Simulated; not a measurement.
**The hydrogen on a lattice site H_S in SrAl2S4 (Cccm) at charge +1**

Aim: the structure, spin and electronic states of H_S in SrAl2S4 (Cccm) with charge +1. The model is a cell of 56 host atoms with 1 S taken out and 1 H put in.

Main program and level: unnamed code; plane-wave PAW DFT, PBEsol; relaxation and single points of a defect supercell at fixed charge in a uniform background.

## Step 1: The starting structure

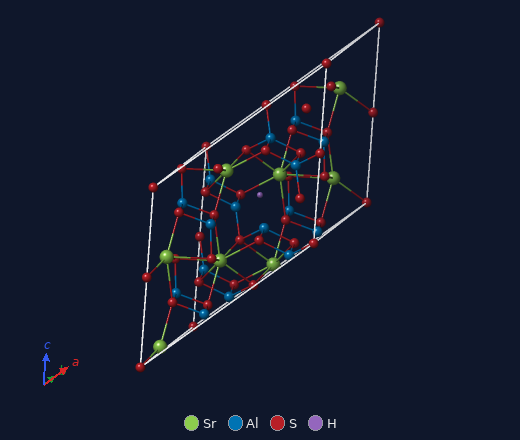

Start, viewed slightly off an axis; strontium green, aluminium blue, sulfur red, hydrogen purple. Bonds to atoms that aren't drawn are left out. Some periodic images of atoms are drawn too.

The cell holds 56 atoms: 8 Sr, 16 Al, 31 S and 1 H. Cell: a = 14.695 Å, b = 11.978 Å, c = 11.937 Å, α = 75.8°, β = 52.2°, γ = 52.0°. It derives from SrAl2S4 (space group Cccm). Nearest the centre at fractional (0.324, 0.676, 0.591): H26 at 0.00 Å, Al13 at 2.25 Å, Al10 at 2.29 Å, Sr6 at 3.07 Å, Sr2 at 3.07 Å, S30 at 3.27 Å, S29 at 3.42 Å, S31 at 3.63 Å. The cell carries charge +1.

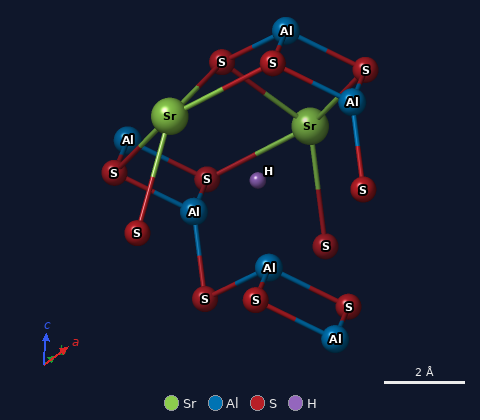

The atoms within 5 Å of the centre.

Known beforehand: the electronic dielectric constant, (5.15, 4.65, 4.64), and the static one, (9.32, 8.46, 7.92), from a response run on this crystal (DFPT, PBEsol) at that run's own cell.

The cell's shortest repeat is 11.8 Å.

## Step 2: Relaxation, PBEsol

Each atom starts 0.05 Å or so off its site in a random direction: a symmetric start keeps its symmetry, and would miss off-centre moves and Jahn–Teller distortions. Forces are taken at the zone centre alone. The cell holds 1 electron fewer than the neutral one, with a uniform background that keeps it neutral on the whole.

qp1.relax_smeared/input.yaml

```yaml
crystal:
  lattice:
    - [0.0, 10.36681709, 10.41477452]
    - [5.91708563, 0.0, 10.41477452]
    - [5.91708563, 10.36681709, 0.0]
  atoms:
    - { symbol: Sr, position: [0.375, 0.875, 0.125] }
    - { symbol: Sr, position: [0.375, 0.875, 0.625] }
    - { symbol: Sr, position: [0.875, 0.375, 0.125] }
    - { symbol: Sr, position: [0.875, 0.375, 0.625] }
    - { symbol: Sr, position: [0.125, 0.625, 0.375] }
    - { symbol: Sr, position: [0.125, 0.625, 0.875] }
    - { symbol: Sr, position: [0.625, 0.125, 0.375] }
    - { symbol: Sr, position: [0.625, 0.125, 0.875] }
    - { symbol: Al, position: [0.11860939, 0.88139061, 0.11981368] }
    - { symbol: Al, position: [0.11860939, 0.88139061, 0.61981368] }
    - { symbol: Al, position: [0.61860939, 0.38139061, 0.11981368] }
    - { symbol: Al, position: [0.61860939, 0.38139061, 0.61981368] }
    - { symbol: Al, position: [0.38139061, 0.61860939, 0.38018632] }
    - { symbol: Al, position: [0.38139061, 0.61860939, 0.88018632] }
    - { symbol: Al, position: [0.88139061, 0.11860939, 0.38018632] }
    - { symbol: Al, position: [0.88139061, 0.11860939, 0.88018632] }
    - { symbol: Al, position: [0.36981368, 0.13018632, 0.36860939] }
    - { symbol: Al, position: [0.36981368, 0.13018632, 0.86860939] }
    - { symbol: Al, position: [0.86981368, 0.63018632, 0.36860939] }
    - { symbol: Al, position: [0.86981368, 0.63018632, 0.86860939] }
    - { symbol: Al, position: [0.13018632, 0.36981368, 0.13139061] }
    - { symbol: Al, position: [0.13018632, 0.36981368, 0.63139061] }
    - { symbol: Al, position: [0.63018632, 0.86981368, 0.13139061] }
    - { symbol: Al, position: [0.63018632, 0.86981368, 0.63139061] }
    - { symbol: S, position: [0.32363615, 0.67636385, 0.09106717] }
    - { symbol: H, position: [0.32363615, 0.67636385, 0.59106717] }
    - { symbol: S, position: [0.82363615, 0.17636385, 0.09106717] }
    - { symbol: S, position: [0.82363615, 0.17636385, 0.59106717] }
    - { symbol: S, position: [0.17636385, 0.82363615, 0.40893283] }
    - { symbol: S, position: [0.17636385, 0.82363615, 0.90893283] }
    - { symbol: S, position: [0.67636385, 0.32363615, 0.40893283] }
    - { symbol: S, position: [0.67636385, 0.32363615, 0.90893283] }
    - { symbol: S, position: [0.34106717, 0.15893283, 0.07363615] }
    - { symbol: S, position: [0.34106717, 0.15893283, 0.57363615] }
    - { symbol: S, position: [0.84106717, 0.65893283, 0.07363615] }
    - { symbol: S, position: [0.84106717, 0.65893283, 0.57363615] }
    - { symbol: S, position: [0.15893283, 0.34106717, 0.42636385] }
    - { symbol: S, position: [0.15893283, 0.34106717, 0.92636385] }
    - { symbol: S, position: [0.65893283, 0.84106717, 0.42636385] }
    - { symbol: S, position: [0.65893283, 0.84106717, 0.92636385] }
    - { symbol: S, position: [0.41743096, 0.91743096, 0.33256904] }
    - { symbol: S, position: [0.41743096, 0.91743096, 0.83256904] }
    - { symbol: S, position: [0.91743096, 0.41743096, 0.33256904] }
    - { symbol: S, position: [0.91743096, 0.41743096, 0.83256904] }
    - { symbol: S, position: [0.08256904, 0.08256904, 0.16743096] }
    - { symbol: S, position: [0.08256904, 0.08256904, 0.66743096] }
    - { symbol: S, position: [0.58256904, 0.58256904, 0.16743096] }
    - { symbol: S, position: [0.58256904, 0.58256904, 0.66743096] }
    - { symbol: S, position: [0.08256904, 0.58256904, 0.16743096] }
    - { symbol: S, position: [0.08256904, 0.58256904, 0.66743096] }
    - { symbol: S, position: [0.58256904, 0.08256904, 0.16743096] }
    - { symbol: S, position: [0.58256904, 0.08256904, 0.66743096] }
    - { symbol: S, position: [0.41743096, 0.41743096, 0.33256904] }
    - { symbol: S, position: [0.41743096, 0.41743096, 0.83256904] }
    - { symbol: S, position: [0.91743096, 0.91743096, 0.33256904] }
    - { symbol: S, position: [0.91743096, 0.91743096, 0.83256904] }
  host:
    repeats: [1, 1, 1]
    atoms:
      - { symbol: Sr, position: [0.375, 0.875, 0.125] }
      - { symbol: Sr, position: [0.375, 0.875, 0.625] }
      # ... 54 more atoms of the perfect host
total_charge: 1
basis:
  ecutwfc: 420
  xc_grid: 2
hamiltonian:
  xc: pbesol
kpoints:
  mp_grid: { grid: [1, 1, 1] }
scf:
  occupations: { method: fermi_dirac, width: 0.01 }
  max_iter: 100
output:
  forces: true
  charged_corrections:
    epsilon: [5.15, 4.65, 4.64]
    static_epsilon: [9.32, 8.46, 7.92]
    defect_position: [0.323636, 0.676364, 0.591067]
relax:
  f_tol: 0.01
  max_steps: 80
  random_displacement: { amplitude: 0.05, seed: 7396 }
checkpoint:
  write: "../qp1.relax_smeared.run"
  compress: false
  write_wavefunctions: true
  write_every: 100000
```

The run is started by

```console
$ dft run input.yaml --threads 4 --pin off --max-ram 7536MiB --backend cpu --events-out ev --progress --plain --runs-dir out
```

Numbers of over 12 decimals in the logs are rounded to 6 here.

The log of the run:

```text
[... repeated set-up lines and file paths are left out, and long positions are rounded to six places ...]
Engine: dft, aarch64-unknown-linux-gnu
Pseudopotentials: kind: paw
Pseudopotential: Sr, paw, valence charge 10, recommended cutoff 420 eV (normal), Sr.paw
Pseudopotential: Al, paw, valence charge 3, recommended cutoff 420 eV (normal), Al.paw
Pseudopotential: S, paw, valence charge 6, recommended cutoff 420 eV (normal), S.paw
Pseudopotential: H, paw, valence charge 1, recommended cutoff 420 eV (normal), H.paw
Functional definition: PBEsol
  exchange = pbesol_x
  correlation = pbesol_c
Crystal: 56 atoms, lattice volume = 1277.713 Å³
Basis set: ecut = 420 eV, 24919 PW (Γ), exchange–correlation on 200×162×160 points (8 copies of the dense FFT grid, shifted against one another)
Bands: 213, of which v1, the nominal top of the filled ones, is band 157 counted from 1 (156 counted from 0)
Symmetry: 1 space group operations
k-points: 1
Non-local potential: Sr, projectors of the file, l = 0: 3, l = 1: 2, l = 2: 2
Non-local potential: Al, projectors of the file, l = 0: 2, l = 1: 2, l = 2: 1
Non-local potential: S, projectors of the file, l = 0: 2, l = 1: 2, l = 2: 2
Non-local potential: H, projectors of the file, l = 0: 2, l = 1: 1
PAW form: soft (Blöchl's): semilocal exchange-correlation on the pseudo side does not see the compensation charge
PAW frozen core: Sr, regenerated for the run's functional, and the local potential with it (the file was generated under x = pbe(κ = 0.804, μ = 0.219515), c = pbe(β = 0.066725))
PAW frozen core: Al, regenerated for the run's functional, and the local potential with it (the file was generated under x = pbe(κ = 0.804, μ = 0.219515), c = pbe(β = 0.066725))
PAW frozen core: S, regenerated for the run's functional, and the local potential with it (the file was generated under x = pbe(κ = 0.804, μ = 0.219515), c = pbe(β = 0.066725))
PAW one-centre angular grid: Sr, 110 points (default); XC on 64 Gauss nodes
PAW one-centre angular grid: Al, 110 points (default); XC on 64 Gauss nodes
PAW one-centre angular grid: S, 110 points (default); XC on 64 Gauss nodes
PAW one-centre angular grid: H, 110 points (default); XC on 64 Gauss nodes
Initial density: superposition of atomic densities (neutral atoms scaled as one to the charged cell's electrons: chi_scale 0, normalization atom), corrected by the library's trained network
Initial wavefunctions: pseudopotential atomic-orbital guess
Functional: x = pbesol(κ = 0.804, μ = 0.123457), c = pbesol(β = 0.046)
SCF iter   1: F=—  HF=-63862.341729 eV  |F-HF|=—  |Δ(HF+E_count)|=         —  Δρ=3.73e-3  dr2=4.91e-1  ethr=1.77e-3  ⟨swp⟩=8.0  Hψ=1144  notcnv=0  defer=32
preconditioner: auto → Resta (q_TF=auto, 2.159 Å⁻¹)  ε∞=3.5  [insulator: Δε(μ)=2.895 eV  Ē_g=11.319 eV  σ=0.010 eV  W_gap=1.00  n_scr=192 (ndim 8)  ℏωp=17.9 eV  f_vac=0.036  D(μ)=0.00/eV (n_scr^D=0)  ε∞_Penn≈3.5]
SCF iter   2: F=—  HF=-63862.206607 eV  |F-HF|=—  |Δ(HF+E_count)|=   1.35e-1  Δρ=1.63e-3  dr2=1.05e-1  ethr=1.56e-4  ⟨swp⟩=3.0  Hψ=321  notcnv=0  defer=50
SCF iter   3: F=—  HF=-63862.174333 eV  |F-HF|=—  |Δ(HF+E_count)|=   3.23e-2  Δρ=5.22e-4  dr2=6.24e-3  ethr=3.34e-5  ⟨swp⟩=4.0  Hψ=326  notcnv=0  defer=50
SCF iter   4: F=—  HF=-63862.173292 eV  |F-HF|=—  |Δ(HF+E_count)|=   1.04e-3  Δρ=1.44e-4  dr2=4.82e-4  ethr=1.99e-6  ⟨swp⟩=3.0  Hψ=267  notcnv=0  defer=50
SCF iter   5: F=—  HF=-63862.174494 eV  |F-HF|=—  |Δ(HF+E_count)|=   1.20e-3  Δρ=4.64e-5  dr2=5.95e-5  ethr=1.54e-7  ⟨swp⟩=2.0  Hψ=307  notcnv=0  defer=50
SCF iter   6: F=—  HF=-63862.174514 eV  |F-HF|=—  |Δ(HF+E_count)|=   2.01e-5  Δρ=1.78e-5  dr2=9.80e-6  ethr=1.90e-8  ⟨swp⟩=2.0  Hψ=285  notcnv=0  defer=50
SCF iter   7: F=-63862.174523 eV  HF=-63862.174521 eV  |F-HF|=1.10e-6  |Δ(HF+E_count)|=   7.51e-6  Δρ=6.23e-6  dr2=1.13e-6  ethr=7.96e-10  ⟨swp⟩=4.0  Hψ=680  notcnv=0
SCF 1 converged in 7 iterations: F = -63862.174523 eV  dr2 = 1.13e-6
  greatest PAW one-centre occupation: 0.986 electrons in one spin orbital (limit 2), on the Sr atom at site 7 (counted from 0), in its partial waves of l = 0
relax step   1: F+E_penalty+E_count = -63862.17452259 eV  Δ(F+E_penalty+E_count) = +0.000e0 eV  max|allowed force component| = 1.532e0 eV/Å  Δτ_max = 0.0000 Å  (7 SCF iters, dr2 threshold 2.50e-6 eV, accepted)
[... the SCF cycles and remarks between the steps are left out from here to the last step ...]
relax step   2: F+E_penalty+E_count = -63863.07699479 eV  Δ(F+E_penalty+E_count) = -9.025e-1 eV  max|allowed force component| = 1.175e0 eV/Å  Δτ_max = 0.1962 Å  (5 SCF iters, dr2 threshold 1.00e-4 eV, accepted)
relax step   3: F+E_penalty+E_count = -63863.43665585 eV  Δ(F+E_penalty+E_count) = -3.597e-1 eV  max|allowed force component| = 6.488e-1 eV/Å  Δτ_max = 0.1950 Å  (4 SCF iters, dr2 threshold 8.63e-5 eV, accepted)
relax step   4: F+E_penalty+E_count = -63863.59100645 eV  Δ(F+E_penalty+E_count) = -1.544e-1 eV  max|allowed force component| = 2.116e-1 eV/Å  Δτ_max = 0.1969 Å  (4 SCF iters, dr2 threshold 1.00e-4 eV, accepted)
relax step   5: F+E_penalty+E_count = -63863.63984286 eV  Δ(F+E_penalty+E_count) = -4.884e-2 eV  max|allowed force component| = 7.497e-2 eV/Å  Δτ_max = 0.1371 Å  (6 SCF iters, dr2 threshold 4.76e-6 eV, accepted)
relax step   6: F+E_penalty+E_count = -63863.64432008 eV  Δ(F+E_penalty+E_count) = -4.477e-3 eV  max|allowed force component| = 2.922e-2 eV/Å  Δτ_max = 0.0338 Å  (6 SCF iters, dr2 threshold 5.98e-7 eV, accepted)
relax step   7: F+E_penalty+E_count = -63863.64481493 eV  Δ(F+E_penalty+E_count) = -4.949e-4 eV  max|allowed force component| = 1.593e-2 eV/Å  Δτ_max = 0.0107 Å  (5 SCF iters, dr2 threshold 1.07e-7 eV, accepted)
SCF iter   1: F=—  HF=-63863.643813 eV  |F-HF|=—  |Δ(HF+E_count)|=         —  Δρ=1.09e-4  dr2=2.37e-4  ethr=1.05e-6  ⟨swp⟩=5.0  Hψ=480  notcnv=0  defer=50
SCF iter   2: F=—  HF=-63863.643812 eV  |F-HF|=—  |Δ(HF+E_count)|=   1.08e-6  Δρ=5.39e-5  dr2=4.33e-5  ethr=7.53e-8  ⟨swp⟩=2.0  Hψ=376  notcnv=0  defer=50
SCF iter   3: F=—  HF=-63863.644910 eV  |F-HF|=—  |Δ(HF+E_count)|=   1.10e-3  Δρ=1.20e-5  dr2=1.87e-6  ethr=1.38e-8  ⟨swp⟩=2.0  Hψ=283  notcnv=0  defer=50
SCF iter   4: F=—  HF=-63863.644910 eV  |F-HF|=—  |Δ(HF+E_count)|=   7.33e-8  Δρ=2.57e-6  dr2=1.46e-7  ethr=5.97e-10  ⟨swp⟩=2.0  Hψ=257  notcnv=0  defer=50
SCF iter   5: F=-63863.644910 eV  HF=-63863.644910 eV  |F-HF|=2.09e-8  |Δ(HF+E_count)|=   8.68e-8  Δρ=8.76e-7  dr2=2.06e-8  ethr=3.18e-11  ⟨swp⟩=4.0  Hψ=625  notcnv=0
SCF 8 converged in 5 iterations: F = -63863.644910 eV  dr2 = 2.06e-8
relax step   8: F+E_penalty+E_count = -63863.64491030 eV  Δ(F+E_penalty+E_count) = -9.537e-5 eV  max|allowed force component| = 7.581e-3 eV/Å  Δτ_max = 0.0039 Å  (5 SCF iters, accepted)
NSCF: frozen V_eff on 1 k-points
the band table was solved once a step of the walk had ended and its energy, with any forces and stress, was formed, with the checks that follow a solve (1104 applications of the Hamiltonian). They found nothing against the state; [...]
SCF converged after 5 iterations
Free energy (F): -63863.644910 eV
Harris-Foulkes:  -63863.644910 eV  (|F-HF|=2.09e-8)
Internal energy: -63863.644910 eV  (E = F + TS)
E sigma→0 (E₀):  -63863.644910 eV
Fermi energy:    5.945534 eV
--- Per-component energies (eV) ---
  E_band       = -1020.781888
  E_kinetic    = 5674.812038
  E_local      = -10426.244601  (includes V_loc(G=0)·N_el)
  E_nonlocal   = 2672.550426
  E_hartree    = 3049.011722
  E_xc         = -5003.147831
  E_vxc        = -4492.826428  (∫ρ·V_xc dr)
  E_paw        = -46542.884095  (= ΣΔE_a)
  E_vpaw       = -547.094108  (= ΣTr[D̂ρ^β])
  E_aug_tail   = -0.001149  (compensation charges beyond the density's cutoff)
  E_ewald      = -13291.042853
  E_core_change = 3.301432  (= ΣΔE_core)
  E_smearing   = -0.000000  (= −TS)
  E_closure    = -0.000000  (closes the sum)
  E_deformation_potential = 12.131267  (in the stress; not in F)
  Σ components = -63863.644910   (vs F -63863.644910, Δ=0.00e0)
--- Forces (eV/Å), atoms counted from 1 ---
  atom   1  Sr    -0.00066279    -0.00144300     0.00015057
  atom   2  Sr     0.00147606     0.00014558     0.00033422
  [... 3 atoms left out ...]
  atom   6  Sr     0.00141890     0.00069112    -0.00023723
  [... 3 atoms left out ...]
  atom  10  Al     0.00496326    -0.00350573     0.00008651
  [... 1 atom left out ...]
  atom  12  Al    -0.00238517     0.00214902     0.00010027
  atom  13  Al    -0.00351355    -0.00758140    -0.00003920
  [... 12 atoms left out ...]
  atom  26  H     -0.00134239     0.00579348    -0.00050039
  [... 2 atoms left out ...]
  atom  29  S     -0.00010507     0.00304391    -0.00026450
  atom  30  S     -0.00146955     0.00027996     0.00029661
  atom  31  S      0.00194896    -0.00230250     0.00012803
  [... 14 atoms left out ...]
  atom  46  S      0.00132322    -0.00079691     0.00055116
  [... 10 atoms left out ...]
  max |Σ_I F_I| component: 2.73e-5 eV/Å
--- Charged-cell corrections in eV (Makov–Payne, q = +1.000 e, ε = [9.320, 8.460, 7.920]) ---
  F (periodic)     = -63863.644910  (uncorrected; the corrections below are reported, never added to it)
  E_corr1          = +0.223219  (monopole, q²α_M/2ε̄L, of the cell on which ε is isotropic)
  F Makov-Payne    = -63863.421691  (F + E_corr1; no measured alignment; for a localised charge, not one spread in a band: unchecked)
  no potential alignment in this run, which stands beside a crystal: run the host's input off dft write-host-input, and read the two finished runs by dft place-levels (neither reads a slab, a wire or a sheet, whose cell leaves a vacuum)
--- Band table (eV) ---
  k-point 0: bands = ["-29.3211", "-29.3209", "-29.1535", "-29.1532", [... 205 left out ...] "10.5228", "10.5296", "10.5962", "10.6208"]
--- Relaxed structure (8 steps of the walk, 8 accepted, 0 SCFs on fresh bases) ---
  F+E_penalty+E_count = -63863.64491030 eV   max|allowed force component| = 7.581e-3 eV/Å
  atoms:
    - { symbol: Sr, position: [0.377497, 0.875813, 0.120405] }
    - { symbol: Sr, position: [0.376198, 0.884326, 0.630107] }
    [... 3 atoms left out ...]
    - { symbol: Sr, position: [0.116095, 0.624266, 0.890196] }
    [... 3 atoms left out ...]
    - { symbol: Al, position: [0.109549, 0.890937, 0.611256] }
    [... 1 atom left out ...]
    - { symbol: Al, position: [0.623157, 0.377288, 0.617356] }
    - { symbol: Al, position: [0.367632, 0.632855, 0.381877] }
    [... 12 atoms left out ...]
    - { symbol: H, position: [0.289864, 0.710668, 0.556477] }
    [... 2 atoms left out ...]
    - { symbol: S, position: [0.168131, 0.832338, 0.402827] }
    - { symbol: S, position: [0.181492, 0.818946, 0.899072] }
    - { symbol: S, position: [0.679008, 0.321441, 0.407432] }
    [... 14 atoms left out ...]
    - { symbol: S, position: [0.089044, 0.074936, 0.665598] }
    [... 10 atoms left out ...]
```

The job ended after 50 s (4 threads of Arm Neoverse V1, shared host; peak memory 1.3 GiB; 3 min of CPU time).

Step by step:

```
step  energy less that of the first step (eV)  largest force component (eV/Å)
   1                                   0.0000                          1.5315
   2                                  -0.9025                          1.1752
   3                                  -1.2621                          0.6488
   4                                  -1.4165                          0.2116
   5                                  -1.4653                          0.0750
   6                                  -1.4698                          0.0292
   7                                  -1.4703                          0.0159
   8                                  -1.4704                          0.0076
```

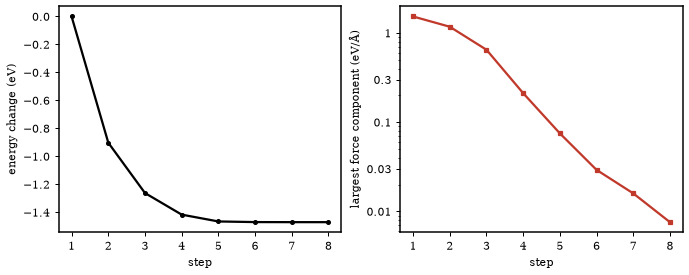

Energy and largest force along the relaxation.

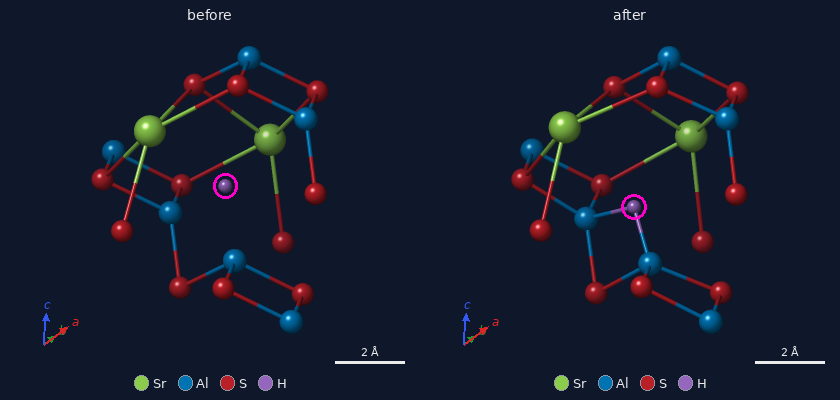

Before and after: the atoms that start within 5 Å of the centre. H26, which moves most, is ringed if it is among them.

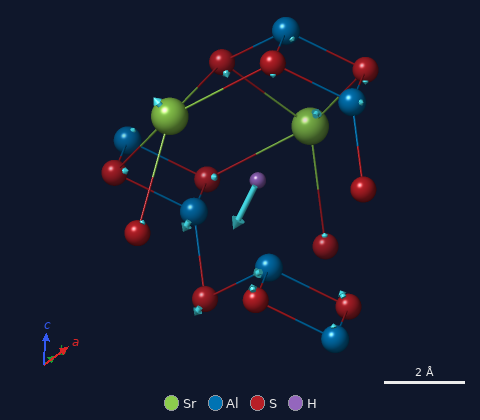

Displacements in the relaxation from the typed sites near the centre, exaggerated, the mean shift taken out; the longest in the cell stands for 0.71 Å.

The atoms that moved most (Å, from the sites as typed, ahead of the random displacement, the mean shift of all atoms taken out):

```
atom      dx      dy      dz  length
 H26  -0.002  -0.706   0.001   0.706
Al10   0.006  -0.180   0.000   0.180
Al13   0.094  -0.123   0.000   0.155
 Sr6   0.086   0.068  -0.105   0.152
 Sr2   0.085   0.068   0.105   0.151
 S29   0.015  -0.146   0.000   0.147
 S53   0.099   0.051   0.019   0.113
 S47   0.098   0.051  -0.018   0.112
```

The largest force component ends at 0.0076 eV/Å, within the tolerance of 0.01 eV/Å. The energy fell by 1.47 eV, counted from the randomly displaced start.

Neighbours of H26 at the end:

| atom | distance (Å) |
| --- | --- |
| Al13 | 1.800 |
| Al10 | 1.905 |
| S29 | 2.861 |
| S46 | 3.413 |
| S56 | 3.413 |
| Sr2 | 3.496 |
| Sr6 | 3.498 |
| S47 | 3.545 |
| S53 | 3.545 |
| S41 | 3.595 |
| S50 | 3.597 |

(Part 1 of 2 ends here.)

[Logs are printed without paths, hosts, clocks, repeated set-up lines and the standing remarks that a program may print on its own settings, such as how far it seeks lower states.]

[Hosts, paths, dates, database ids (printed as entryN), source tags and the programs' standing remarks are cut or masked in the printed files.]

[A defect's name tells the site on which it was built; relaxed atoms can leave that site.]

[For some hosts the program warned that the k-mesh of the response run may be too coarse for force constants and the static dielectric constant; such warnings are not shown here.]
